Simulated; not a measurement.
# Run report: MnPt₁₅Se₃₂ (charge +1), geometry relaxation (part 1 of 3)

- system: MnPt₁₅Se₃₂ (defect cell, 48 atoms in the cell, total charge +1)
- method: DFT PBE, scalar-relativistic, plane waves, PAW, spin-polarised

The structure derives from a Materials Project entry. It belongs to a series of runs on one base structure; here: Mn on a Pt site (a), charge +1, atoms relaxed at the host's cell, started again with a moment of 4 μB.

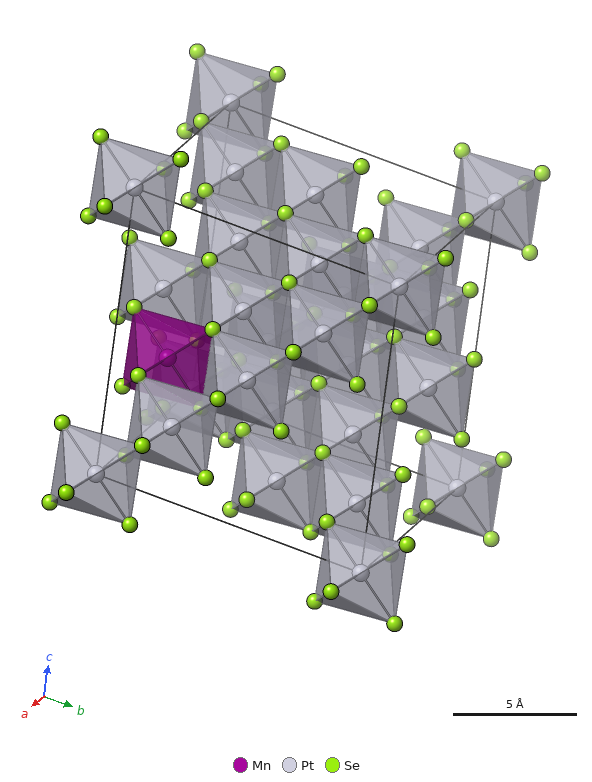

**Figure 1.** The starting structure (polyhedral view of the cell of the calculation, seen slightly off an axis; polyhedra are completed across the faces of the cell). An atom can appear more than once, as a periodic image.

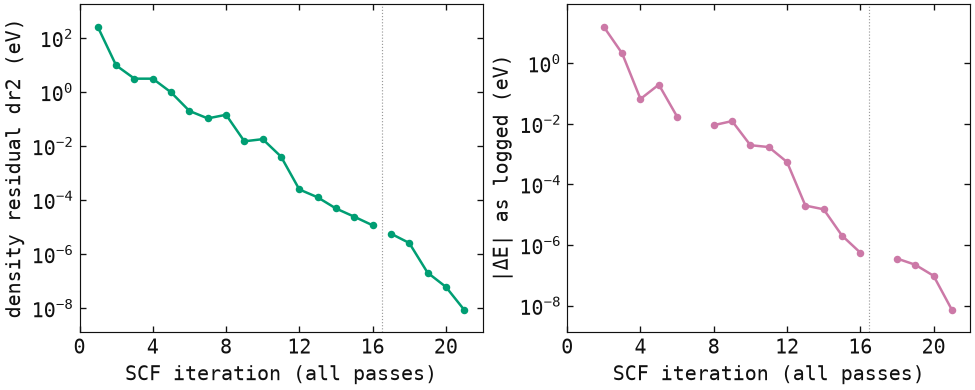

**Figure 2.** Convergence of the self-consistent field: density residual dr2 and size of the energy change against the SCF iteration. The dotted lines part the SCF passes of the relaxation: geometry steps, rejected trials and re-solves on a re-selected basis. The passes take 16 and 5 iterations.

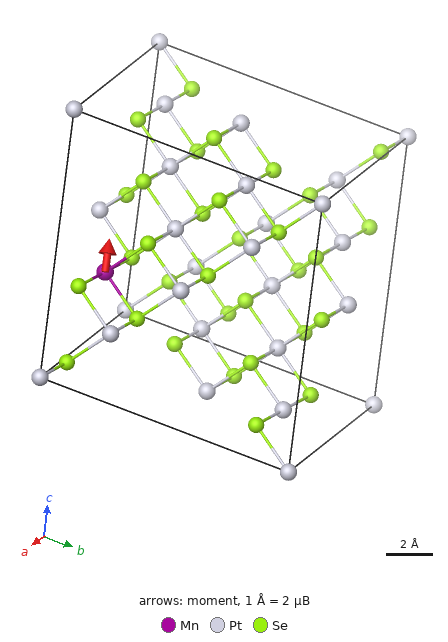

**Figure 3.** Magnetic moments of the sites as red arrows (ball-and-stick view of the cell of the calculation, seen slightly off an axis); small moments hardly show. The run is collinear, so the axis drawn is arbitrary. Site moments: Mn1 (2.98 μB). They are counted near the atoms and needn't add up to the moment of the cell. Atoms are counted from 1 in the order of the input.

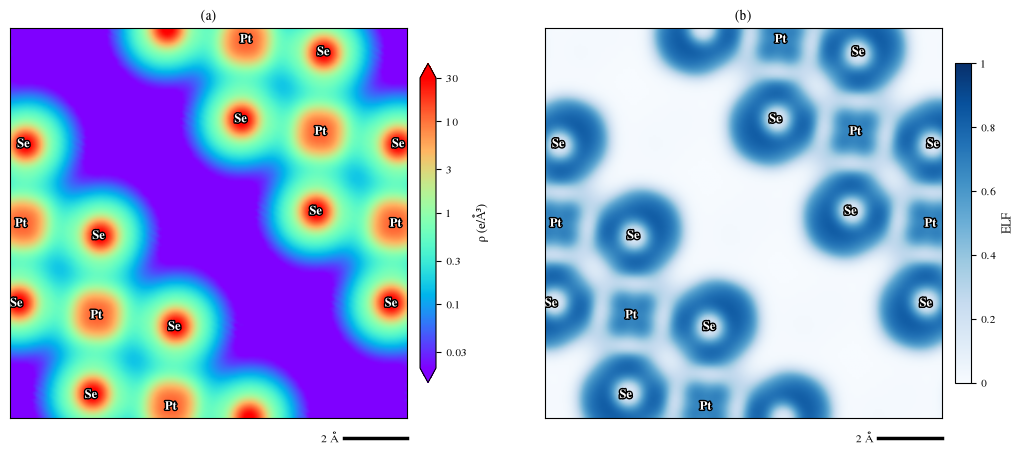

**Figure 4.** (a) valence charge density (pseudo); (b) electron localisation function on the (011̄) plane of the calculation cell. Atoms in the plane: Pt and Se. Pt–Se (2.53 Å): ρ is about 0.57 e/Å³ halfway; the ELF is about 0.50 at the midpoint. The density dies away to nearly zero in the voids. The strong features right at Pt lie inside the PAW spheres (semicore, d or f shells) and say nothing about bonding. In a PAW calculation such maps are meaningful between the atoms, not at the nuclei.

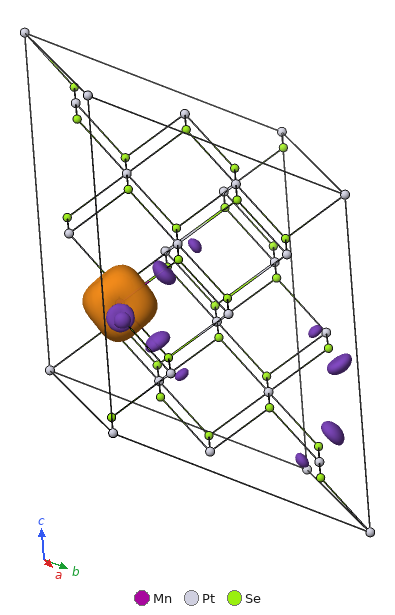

**Figure 5.** Isosurfaces of the spin density at +0.03 (orange) and −0.03 e/Å³ (purple), seen slightly off an axis. Sticks mark near contacts. The outline is the calculation cell. The spin density sits on Mn: +3.0 μB in one cell of 48 atoms. The cell of the calculation (48 atoms) carries 3.0 μB net.

The input that produced these results follows, with the program's output.

## Input
```yaml
crystal:
  lattice:
    - [-7.5031189406, -6.4978916102, 6.5013319091]
    - [7.5031189406, -6.4978916102, -6.5013319091]
    - [7.5031189406, 6.4978916102, 6.5013319091]
  atoms:
    - { symbol: Mn, position: [0.75, 0.125, 0.375], spin: 4.0 }
    - { symbol: Pt, position: [0.501106192, 0.7518859044, 0.2505650142] }
    - { symbol: Pt, position: [0.75, 0.3739280393, 0.6239280393] }
    - { symbol: Pt, position: [0.501106192, 0.0005411778, 0.4992202877] }
    - { symbol: Pt, position: [0.25, 0.625, 0.375] }
    - { symbol: Pt, position: [0.75, 0.625, 0.875] }
    - { symbol: Pt, position: [-0.001106192, 0.2494588222, 0.2507797123] }
    - { symbol: Pt, position: [0.4996010384, 0.249793336, 0.7492778341] }
    - { symbol: Pt, position: [0.25, 0.8742018904, 0.6242018904] }
    - { symbol: Pt, position: [0.75, 0.8760719607, 0.1260719607] }
    - { symbol: Pt, position: [-0.001106192, 0.4981140956, 0.4994349858] }
    - { symbol: Pt, position: [0.4996010384, 0.5003232043, -0.0001922975] }
    - { symbol: Pt, position: [0.25, 0.125, 0.875] }
    - { symbol: Pt, position: [0.0003989616, 0.7496767957, 0.7501922975] }
    - { symbol: Pt, position: [0.25, 0.3757981096, 0.1257981096] }
    - { symbol: Pt, position: [0.0003989616, 0.000206664, 0.0007221659] }
    - { symbol: Se, position: [0.0667992096, 0.9162581188, 0.6498510185] }
    - { symbol: Se, position: [0.8165456599, 0.5412878363, 0.5247572774] }
    - { symbol: Se, position: [0.0667992096, 0.1669481911, 0.9005410908] }
    - { symbol: Se, position: [0.8171244206, 0.7919642562, 0.7751601643] }
    - { symbol: Se, position: [0.5668751272, 0.4164881605, 0.6491638469] }
    - { symbol: Se, position: [0.0655340853, 0.4161198256, 0.1503241787] }
    - { symbol: Se, position: [0.3168034863, 0.0411337785, 0.5238359021] }
    - { symbol: Se, position: [0.8165456599, 0.0417883825, 0.0252578235] }
    - { symbol: Se, position: [0.5668751272, 0.6677112803, 0.9003869667] }
    - { symbol: Se, position: [0.0655340853, 0.6652099066, 0.3994142597] }
    - { symbol: Se, position: [0.316150965, 0.2916078512, 0.7745431137] }
    - { symbol: Se, position: [0.8125275709, 0.2886731283, 0.2738544426] }
    - { symbol: Se, position: [0.5671138682, 0.9203449571, 0.1509828513] }
    - { symbol: Se, position: [0.3168034863, 0.5429675842, 0.0256697078] }
    - { symbol: Se, position: [0.5671138682, 0.1661310169, 0.3967689111] }
    - { symbol: Se, position: [0.3166777557, 0.7919770486, 0.2747007071] }
    - { symbol: Se, position: [0.6834543401, 0.7087121637, 0.2252427226] }
    - { symbol: Se, position: [0.4332007904, 0.3337418812, 0.1001489815] }
    - { symbol: Se, position: [0.6874724291, 0.9613268717, 0.4761455574] }
    - { symbol: Se, position: [0.4344659147, 0.5847900934, 0.3505857403] }
    - { symbol: Se, position: [0.1831965137, 0.2088662215, 0.2261640979] }
    - { symbol: Se, position: [0.6834543401, 0.2082116175, 0.7247421765] }
    - { symbol: Se, position: [0.9331248728, 0.8335118395, 0.1008361531] }
    - { symbol: Se, position: [0.4344659147, 0.8338801744, 0.5996758213] }
    - { symbol: Se, position: [0.1833222443, 0.4580229514, 0.4752992929] }
    - { symbol: Se, position: [0.6828755794, 0.4580357438, 0.9748398357] }
    - { symbol: Se, position: [0.9328861318, 0.0838689831, 0.3532310889] }
    - { symbol: Se, position: [0.4332007904, 0.0830518089, 0.8494589092] }
    - { symbol: Se, position: [0.1831965137, 0.7070324158, 0.7243302922] }
    - { symbol: Se, position: [0.9328861318, 0.3296550429, 0.5990171487] }
    - { symbol: Se, position: [0.183849035, 0.9583921488, 0.9754568863] }
    - { symbol: Se, position: [0.9331248728, 0.5822887197, 0.8496130333] }
  host:
    lattice:
      - [3.7515594703, 0.0, 0.0]
      - [-1.8757797351, 3.2489458051, 0.0]
      - [0.0, 0.0, 6.5013319091]
    atoms:
      - { symbol: Pt, position: [0.0, 0.0, 0.0] }
      - { symbol: Se, position: [0.6666666667, 0.3333333333, 0.7990307175] }
      - { symbol: Se, position: [0.3333333333, 0.6666666667, 0.2009692825] }
total_charge: 1
basis:
  ecutwfc: 420
  xc_grid: 2
kpoints:
  mp_grid: { grid: [2, 2, 2], shift: [0.5, 0.5, 0.5] }
hamiltonian:
  xc: pbe
scf:
  occupations: { method: gaussian, width: 0.01 }
output:
  forces: true
  stress: false
  eigenvalues: true
  populations: true
  charged_corrections:
    defect_position: [0.75, 0.125, 0.375]
    epsilon: [[17.683, 0.0, 0.0], [0.0, 17.683, 0.0], [0.0, 0.0, 5.238]]
  write_density: true
  write_potential: true
  elf: true
  volumetric_format: npy
magnetization:
  spin_polarized: true
relax:
  adjacent_minimum: "off"
  f_tol: 0.025
  max_steps: 45
```

Run as:
```bash
dft run input.yaml --threads 4 --pin off --max-ram 10240MiB --backend cpu --events-out ev --progress --plain --runs-dir out
```

## The program's output
```
Engine: dft, x86_64-unknown-linux-gnu
Pseudopotentials: kind: paw
Pseudopotential: Mn, paw, valence charge 15, recommended cutoff 420 eV (normal), Mn.paw
Pseudopotential: Pt, paw, valence charge 18, recommended cutoff 420 eV (normal), Pt.paw
Pseudopotential: Se, paw, valence charge 16, recommended cutoff 420 eV (normal), Se.paw
Functional definition: PBE
  parameter kappa = 0.804
  parameter beta = 0.06672455060314922
  exchange = pbe_x(kappa = kappa, mu = beta*pi^2/3)
  correlation = pbe_c(beta = beta)
Crystal: 48 atoms, lattice volume = 1267.876 Å³
Basis set: ecut = 420 eV, 24813 PW (Γ), exchange–correlation on 160×160×160 points (8 copies of the dense FFT grid, shifted against one another)
Bands: 480, of which v1, the nominal top of the filled ones, is band 398 counted from 1 (397 counted from 0)
Symmetry: 4 space group operations
Space group: C2/m (ITA 12), of the structure as read, at distance tolerance 1.1e-4 Å
Magnetic group: BNS 12.58 (UNI 65), of the structure as read, at distance tolerance 1.1e-4 Å
k-points: 4 of 8
Non-local potential: Mn, projectors of the file, l = 0: 3, l = 1: 2, l = 2: 3, l = 3: 1
Non-local potential: Pt, projectors of the file, l = 0: 3, l = 1: 2, l = 2: 2, l = 3: 1
Non-local potential: Se, projectors of the file, l = 0: 2, l = 1: 2, l = 2: 3, l = 3: 1
PAW form: soft (Blöchl's): semilocal exchange-correlation on the pseudo side does not see the compensation charge
PAW one-centre angular grid: Mn, 590 points (default); XC on 64 Gauss nodes
PAW one-centre angular grid: Pt, 590 points (default); XC on 64 Gauss nodes
PAW one-centre angular grid: Se, 590 points (default); XC on 64 Gauss nodes
Initial density: superposition of atomic densities (chi_scale 0.1, normalization cell, long waves kept (reshape's long-wave potential 0.35 eV rms))
Starting moments: Σ|m| = 4 μB on 1 of 48 sites
Initial wavefunctions: pseudopotential atomic-orbital guess
Functional: x = pbe(κ = 0.804, μ = 0.2195149727645171), c = pbe(β = 0.06672455060314922)
SCF iter   1: F=—  HF=-366799.943118 eV  |F-HF|=—  |Δ(HF+E_count)|=         —  Δρ=5.46e-2 (↑4.51e-2 ↓5.46e-2)  dr2=2.55e2  dr2_m=6.90e-1  M=4.006 μB ∫|m|=4.076 μB  β_m=0.30  ethr=3.10e-3  ⟨swp⟩=5.2  Hψ=13038  notcnv=0  defer=186
Mixer restart at iter 1: flushing history
preconditioner: auto → Resta (q_TF=auto, 2.525 Å⁻¹)  ε∞=5.3  [insulator: Δε(μ)=0.023 eV  Ē_g=9.396 eV  σ=0.010 eV  W_gap=0.52  n_scr=338 (ndim 8)  ℏωp=19.5 eV  f_vac=0.219  D(μ)=39.15/eV (n_scr^D=304)  ε∞_Penn≈5.3]
spin=Collinear: Resta preconditioning applied to the charge; magnetization (m = ρ↑ − ρ↓) channel mixes plain (no charge-response kernel on spin).
SCF iter   2: F=—  HF=-366784.194445 eV  |F-HF|=—  |Δ(HF+E_count)|=    1.57e1  Δρ=1.98e-2 (↑1.98e-2 ↓1.70e-2)  dr2=9.60e0  dr2_m=4.69e-1  M=3.177 μB ∫|m|=4.207 μB  β_m=0.31  ethr=3.10e-3  ⟨swp⟩=3.9  Hψ=7816  notcnv=0  defer=586
preconditioner: auto → none  [metal: Δε(μ)=0.008 eV  Ē_g=9.588 eV  σ=0.010 eV  W_gap=0.40  n_scr=338 (ndim 8)  ℏωp=19.5 eV  f_vac=0.224  D(μ)=47.13/eV (n_scr^D=354)]
SCF iter   3: F=—  HF=-366782.089918 eV  |F-HF|=—  |Δ(HF+E_count)|=    2.10e0  Δρ=1.11e-2 (↑1.11e-2 ↓1.07e-2)  dr2=3.10e0  dr2_m=1.48e-1  M=3.000 μB ∫|m|=4.140 μB  β_m=0.37  ethr=1.21e-3  ⟨swp⟩=3.0  Hψ=7565  notcnv=0  defer=609
SCF iter   4: F=—  HF=-366782.023945 eV  |F-HF|=—  |Δ(HF+E_count)|=   6.60e-2  Δρ=7.91e-3 (↑7.91e-3 ↓7.57e-3)  dr2=3.10e0  dr2_m=6.53e-2  M=3.002 μB ∫|m|=4.145 μB  β_m=0.36  ethr=3.89e-4  ⟨swp⟩=3.0  Hψ=6426  notcnv=0  defer=605
SCF iter   5: F=—  HF=-366781.827779 eV  |F-HF|=—  |Δ(HF+E_count)|=   1.96e-1  Δρ=3.86e-3 (↑3.86e-3 ↓3.41e-3)  dr2=9.63e-1  dr2_m=2.19e-2  M=3.000 μB ∫|m|=4.168 μB  β_m=0.32  ethr=3.89e-4  ⟨swp⟩=3.2  Hψ=4951  notcnv=0  defer=605
SCF iter   6: F=—  HF=-366781.810574 eV  |F-HF|=—  |Δ(HF+E_count)|=   1.72e-2  Δρ=1.80e-3 (↑1.80e-3 ↓1.77e-3)  dr2=1.98e-1  dr2_m=7.37e-3  M=2.995 μB ∫|m|=4.184 μB  β_m=0.32  ethr=1.21e-4  ⟨swp⟩=3.2  Hψ=6306  notcnv=0  defer=595
SCF iter   7: F=—  HF=-366781.835435 eV  |F-HF|=—  |Δ(HF+E_count)|=         —  Δρ=9.78e-4 (↑9.78e-4 ↓9.02e-4)  dr2=1.05e-1  dr2_m=3.64e-3  M=2.996 μB ∫|m|=4.155 μB  β_m=0.32  ethr=2.48e-5  ⟨swp⟩=3.1  Hψ=5898  notcnv=0  defer=595
SCF iter   8: F=—  HF=-366781.844443 eV  |F-HF|=—  |Δ(HF+E_count)|=   9.01e-3  Δρ=9.62e-4 (↑9.62e-4 ↓7.38e-4)  dr2=1.43e-1  dr2_m=2.13e-3  M=2.977 μB ∫|m|=4.163 μB  β_m=0.24  ethr=1.31e-5  ⟨swp⟩=3.0  Hψ=7020  notcnv=0  defer=595
SCF iter   9: F=—  HF=-366781.832175 eV  |F-HF|=—  |Δ(HF+E_count)|=   1.23e-2  Δρ=6.05e-4 (↑6.05e-4 ↓3.34e-4)  dr2=1.49e-2  dr2_m=1.34e-3  M=2.992 μB ∫|m|=4.161 μB  β_m=0.35  ethr=1.31e-5  ⟨swp⟩=2.0  Hψ=4043  notcnv=0  defer=595
SCF iter  10: F=—  HF=-366781.834148 eV  |F-HF|=—  |Δ(HF+E_count)|=   1.97e-3  Δρ=3.53e-4 (↑3.51e-4 ↓3.53e-4)  dr2=1.79e-2  dr2_m=4.66e-4  M=2.991 μB ∫|m|=4.163 μB  β_m=0.40  ethr=1.88e-6  ⟨swp⟩=2.5  Hψ=4745  notcnv=0  defer=595
SCF iter  11: F=—  HF=-366781.832436 eV  |F-HF|=—  |Δ(HF+E_count)|=   1.71e-3  Δρ=2.07e-4 (↑1.48e-4 ↓2.07e-4)  dr2=4.05e-3  dr2_m=1.04e-4  M=2.994 μB ∫|m|=4.163 μB  β_m=0.31  ethr=1.88e-6  ⟨swp⟩=2.0  Hψ=4385  notcnv=0  defer=595
SCF iter  12: F=—  HF=-366781.831888 eV  |F-HF|=—  |Δ(HF+E_count)|=   5.48e-4  Δρ=9.86e-5 (↑9.86e-5 ↓8.35e-5)  dr2=2.46e-4  dr2_m=6.33e-5  M=2.995 μB ∫|m|=4.162 μB  β_m=0.38  ethr=5.09e-7  ⟨swp⟩=2.0  Hψ=4328  notcnv=0  defer=595
SCF iter  13: F=—  HF=-366781.831867 eV  |F-HF|=—  |Δ(HF+E_count)|=   2.01e-5  Δρ=6.45e-5 (↑3.58e-5 ↓6.45e-5)  dr2=1.26e-4  dr2_m=1.84e-5  M=2.996 μB ∫|m|=4.160 μB  β_m=0.38  ethr=3.09e-8  ⟨swp⟩=2.0  Hψ=6908  notcnv=0  defer=595
SCF iter  14: F=—  HF=-366781.831883 eV  |F-HF|=—  |Δ(HF+E_count)|=   1.51e-5  Δρ=4.38e-5 (↑4.38e-5 ↓3.22e-5)  dr2=4.86e-5  dr2_m=1.25e-5  M=2.996 μB ∫|m|=4.160 μB  β_m=0.38  ethr=1.58e-8  ⟨swp⟩=2.0  Hψ=6950  notcnv=0  defer=595
SCF iter  15: F=—  HF=-366781.831881 eV  |F-HF|=—  |Δ(HF+E_count)|=   2.05e-6  Δρ=2.63e-5 (↑1.33e-5 ↓2.63e-5)  dr2=2.41e-5  dr2_m=2.49e-6  M=2.996 μB ∫|m|=4.160 μB  β_m=0.36  ethr=6.10e-9  ⟨swp⟩=2.0  Hψ=6904  notcnv=0  defer=595
SCF iter  16: F=-366781.831870 eV  HF=-366781.831880 eV  |F-HF|=9.68e-6  |Δ(HF+E_count)|=   5.61e-7  Δρ=1.95e-5 (↑8.64e-6 ↓1.95e-5)  dr2=1.16e-5  dr2_m=8.77e-7  M=2.996 μB ∫|m|=4.160 μB  ethr=1.96e-9  ⟨swp⟩=18.8  Hψ=36041  notcnv=0
SCF 1 converged in 16 iterations: F = -366781.831870 eV  dr2 = 1.16e-5
  greatest PAW one-centre occupation: 1.000 electrons in one spin orbital (limit 2), on the Mn atom at site 0 (counted from 0), in its partial waves of l = 1
relax step   1: F+E_penalty+E_count = -366781.83187029 eV  Δ(F+E_penalty+E_count) = +0.000e0 eV  max|allowed force component| = 3.817e-3 eV/Å  Δτ_max = 0.0000 Å  (16 SCF iters, dr2 threshold 1.56e-5 eV, accepted)
Initial density: handed on by an earlier stage of this run
Starting moments: Σ|m| = 4 μB on 1 of 48 sites; this step starts from the density that it was given
Initial wavefunctions: those handed on with the density
iter 1 solved again at ethr=7.14e-10 eV; its pass at ethr=3.10e-3 eV (dr2=5.68e-6 eV) is discarded
```

The PBE relaxation behind this (48 atoms in its input) took 2.5 min of wall time on 4 threads of AMD EPYC 9R45 (Zen 5), with a peak memory of 7.3 GiB. The machine was shared with other jobs. The program was a development build.
